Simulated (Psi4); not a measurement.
# CH3I (methyl iodide): HF/def2-SVPD (core potential)

What is the vertical singlet–triplet gap of CH3I (methyl iodide) at HF/def2-SVPD (core potential)? 

The results are computed with Psi4 1.11.

2 further runs of the same task are left out: 2 set aside as unsound or not needed.

**Experimental background.**

From NIST CCCBDB, for the gas: dipole moment 1.62 D.

How close the calculation comes is told below.

## Step 1: The system as given

CH3I: 5 atoms, total charge 0, spin state singlet. As SMILES, `CI`. The shape is that of a PBE0-D4/def2-TZVP optimisation.

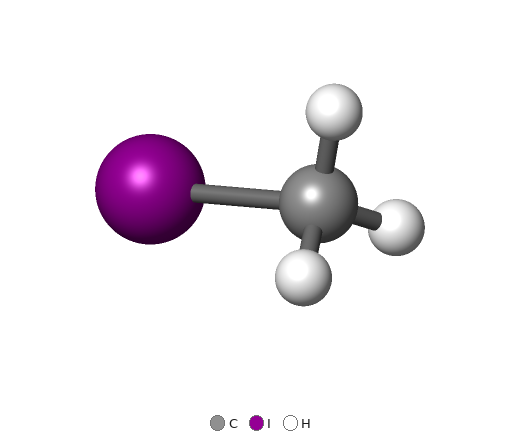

Viewed from a chosen angle; carbon grey, iodine purple, hydrogen white.

## Step 2: Energy and forces at HF/def2-SVPD (core potential)

Contents of input.inp:

```
memory 2200 MB

molecule {
  0 1
  C
  I 1 2.128963
  H 1 1.085552 2 107.69756
  H 1 1.085558 3 111.18526 2 -117.76762
  H 1 1.085549 3 111.18578 4 -124.46407
  symmetry c1
}

set basis def2-SVPD
set reference rhf
set puream true
set e_convergence 1e-09
set d_convergence 1e-08
set scf_type pk

e_tot, wfn = gradient("hf", return_wfn=True)
oeprop(wfn, "LOWDIN_CHARGES", "WIBERG_LOWDIN_INDICES", "DIPOLE", title="HF")
```

Launch:

```console
psi4 input.inp input.out -n 1
```

input.out:

```text
[...]
    !!!  WARNING: ECP capability is in beta. Please check occupations closely.  !!!
[...]
  Running in c1 symmetry.
[...]
  Nuclear repulsion =   61.822915282791776
[...]
  Multiplicity = 1
[...]
  Nalpha       = 17
  Nbeta        = 17
[...]
    Number of basis functions: 79
[...]
   @RHF iter   1:  -335.99547676732249   -2.52788e+00   8.01645e-03 ADIIS/DIIS
[...]
   @RHF iter  11:  -336.23593512925800   -1.47793e-12   2.24581e-09 DIIS
[...]
    Orbital Energies [Eh]
    ---------------------
    Doubly Occupied:
       1A    -11.291126     2A     -7.729749     3A     -5.586044
       4A     -5.574089     5A     -5.574089     6A     -2.281571
       7A     -2.276153     8A     -2.276153     9A     -2.263843
      10A     -2.263843    11A     -0.997361    12A     -0.838415
      13A     -0.607682    14A     -0.607679    15A     -0.467357
      16A     -0.361647    17A     -0.361647
[...]
  @RHF Final Energy:  -336.23593512925800
   => Energetics <=
    Nuclear Repulsion Energy =             61.8229152827917758
    One-Electron Energy =                -693.4008098908270767
    Two-Electron Energy =                 295.3419594787773121
    Total Energy =                       -336.2359351292579959
[...]
  -Total Gradient:
     Atom            X                  Y                   Z
    ------   -----------------  -----------------  -----------------
       1       -0.000006177513     0.000002119693     0.006380209987
       2        0.000000143806    -0.000000399292    -0.007855415021
       3        0.000000437979     0.001501274412     0.000491648219
       4        0.001303456348    -0.000752847327     0.000490859781
       5       -0.001297860619    -0.000750147487     0.000492697034
[...]
 Multipole Moments:
 ------------------------------------------------------------------------------------
     Multipole            Electronic (a.u.)      Nuclear  (a.u.)        Total (a.u.)
 ------------------------------------------------------------------------------------
 L = 1.  Multiply by 2.5417464519 to convert [e a0] to [Debye]
 Dipole X            :         -0.0000220            0.0000233            0.0000013
 Dipole Y            :          0.0000147           -0.0000163           -0.0000016
 Dipole Z            :         22.3805433          -23.1482175           -0.7676742
 Magnitude           :                                                    0.7676742
[...]
```

Run time: 3.9 s. Hardware: 1 thread of Intel Xeon 6975P-C (Granite Rapids), shared host; peak memory 0.26 GiB.

## Step 3: The triplet, same level

Contents of job.json:

```json
{
  "schema_name": "qcschema_input",
  "schema_version": 1,
  "molecule": {
    "schema_name": "qcschema_molecule",
    "schema_version": 2,
    "symbols": ["C", "I", "H", "H", "H"],
    "geometry": [-0.08333692, -0.30751513, 0.28946825, 0.6955326, 2.56649374, -2.41593926, 1.43742018, -1.68108146, 0.19547327, -0.16673054, 0.58093961, 2.13661884, -1.88288532, -1.15881785, -0.2056211],
    "molecular_charge": 0,
    "molecular_multiplicity": 3,
    "fix_symmetry": "c1"
  },
  "driver": "gradient",
  "model": {
    "method": "scf",
    "basis": "def2-SVPD"
  },
  "keywords": {
    "reference": "uhf",
    "puream": true,
    "e_convergence": 1e-09,
    "d_convergence": 1e-08,
    "scf_type": "pk",
    "maxiter": 100,
    "scf_properties": ["WIBERG_LOWDIN_INDICES", "MULLIKEN_CHARGES", "MAYER_INDICES"]
  }
}
```

Launch:

```console
psi4 --qcschema job.json -n 1 --memory 2200MB
```

stdout, cut to the lines that bear on the results:

```text
[...]
    !!!  WARNING: ECP capability is in beta. Please check occupations closely.  !!!
[...]
  Running in c1 symmetry.
[...]
  Nuclear repulsion =   61.822912964280881
[...]
  Multiplicity = 3
[...]
  Nalpha       = 18
  Nbeta        = 16
[...]
    Number of basis functions: 79
[...]
   @UHF iter   1:  -335.84404368306679   -2.43325e+00   7.74547e-03 ADIIS/DIIS
[...]
   @UHF iter  17:  -336.07787329243354   -7.84439e-12   9.87904e-09 DIIS
[...]
   @S^2 Observed:                2.021024006E+00
[...]
  @UHF Final Energy:  -336.07787329243354
   => Energetics <=
    Nuclear Repulsion Energy =             61.8229129642808815
    One-Electron Energy =                -692.4729370547349845
    Two-Electron Energy =                 294.5721507980205160
    Total Energy =                       -336.0778732924335372
  UHF NO Occupations:
  HONO-2 :   16  A 1.9940858
  HONO-1 :   17  A 1.0000000
[...]
 Multipole Moments:
 ------------------------------------------------------------------------------------
     Multipole            Electronic (a.u.)      Nuclear  (a.u.)        Total (a.u.)
 ------------------------------------------------------------------------------------
 L = 1.  Multiply by 2.5417464519 to convert [e a0] to [Debye]
 Dipole X            :          4.4240460           -4.4814188           -0.0573728
 Dipole Y            :         16.3294326          -16.5362928           -0.2068602
 Dipole Z            :        -15.3713650           15.5662439            0.1948789
 Magnitude           :                                                    0.2899320
[...]
  Mulliken Charges: (a.u.)
   Center  Symbol    Alpha    Beta     Spin     Total
       1     C     3.53725  2.90918  0.62808 -0.44643
       2     I    13.18651 11.67963  1.50688  0.13385
       3     H     0.42246  0.47575 -0.05328  0.10179
[...]
  -Total Gradient:
     Atom            X                  Y                   Z
    ------   -----------------  -----------------  -----------------
       1        0.012695642673     0.072162440560    -0.069299037486
       2       -0.020150922972    -0.079373571503     0.074991193322
       3       -0.000158271821     0.004376486621    -0.001375966287
       4        0.002515750464     0.000271031100    -0.004329109631
       5        0.005097801656     0.002563613223     0.000012920082
[...]
```

The result, in JSON:

```text
{
 "driver": "gradient",
 "model": {
  "method": "scf",
  "basis": "def2-SVPD"
 },
 "success": true,
 "return_result": [0.012695642672870405, 0.07216244055952964, -0.06929903748624994, -0.020150922971970426, -0.07937357150335199, 0.07499119332207906, -0.00015827182086680658, 0.004376486620919329, -0.0013759662873406714, 0.002515750463618828, 0.0002710311003839838, -0.0043291096309320265, 0.005097801656431422, 0.002563613222553135, 1.2920082326312032e-05],
 "properties": {
  "calcinfo_nbasis": 79,
  "calcinfo_nmo": 79,
  "calcinfo_nalpha": 18,
  "calcinfo_nbeta": 16,
  "calcinfo_natom": 5,
  "nuclear_repulsion_energy": 61.82291296428088,
  "return_energy": -336.07787329243354,
  "return_gradient": [0.012695642672870405, 0.07216244055952964, -0.06929903748624994, -0.020150922971970426, -0.07937357150335199, 0.07499119332207906, -0.00015827182086680658, 0.004376486620919329, -0.0013759662873406714, 0.002515750463618828, 0.0002710311003839838, -0.0043291096309320265, 0.005097801656431422, 0.002563613222553135, 1.2920082326312032e-05],
  "scf_one_electron_energy": -692.472937054735,
  "scf_two_electron_energy": 294.5721507980205,
  "scf_dipole_moment": [-0.05737278181908145, -0.20686015548469427, 0.19487890944261999],
  "scf_total_energy": -336.07787329243354,
  "scf_total_gradient": [0.012695642672870405, 0.07216244055952964, -0.06929903748624994, -0.020150922971970426, -0.07937357150335199, 0.07499119332207906, -0.00015827182086680658, 0.004376486620919329, -0.0013759662873406714, 0.002515750463618828, 0.0002710311003839838, -0.0043291096309320265, 0.005097801656431422, 0.002563613222553135, 1.2920082326312032e-05],
  "scf_iterations": 17
 }
}
```

Run time: 3.9 s. Hardware: 1 thread of Intel Xeon 6975P-C (Granite Rapids), shared host; peak memory 0.26 GiB.

## Step 4: Results

At HF/def2-SVPD (core potential):

| quantity | value |
| --- | --- |
| singlet: total energy | -336.23594 Eh |
| singlet: dipole moment | 1.95 D |
| singlet: HOMO energy | -9.84 eV |
| singlet: LUMO energy | 1.54 eV |
| singlet: HOMO–LUMO gap | 11.38 eV |
| singlet: largest force on an atom | 0.404 eV/Å |
| triplet: total energy | -336.07787 Eh |
| triplet: dipole moment | 0.74 D |
| triplet: HOMO energy (highest over α and β) | -5.45 eV |
| triplet: LUMO energy (lowest over α and β) | -1.55 eV |
| triplet: ⟨S²⟩ | 2.021 |
| triplet: largest force on an atom | 5.710 eV/Å |
| vertical energy of the triplet above the singlet | 4.301 eV |

At this shape the triplet lies 4.30 eV (415 kJ/mol) above the singlet. The largest force (singlet) is 0.40 eV/Å: the shape isn't a stationary point for this species at this level. At HF/def2-SVPD: The measured dipole moment is 1.62 D (NIST CCCBDB); the computed value is 0.33 D (20 %) too high.
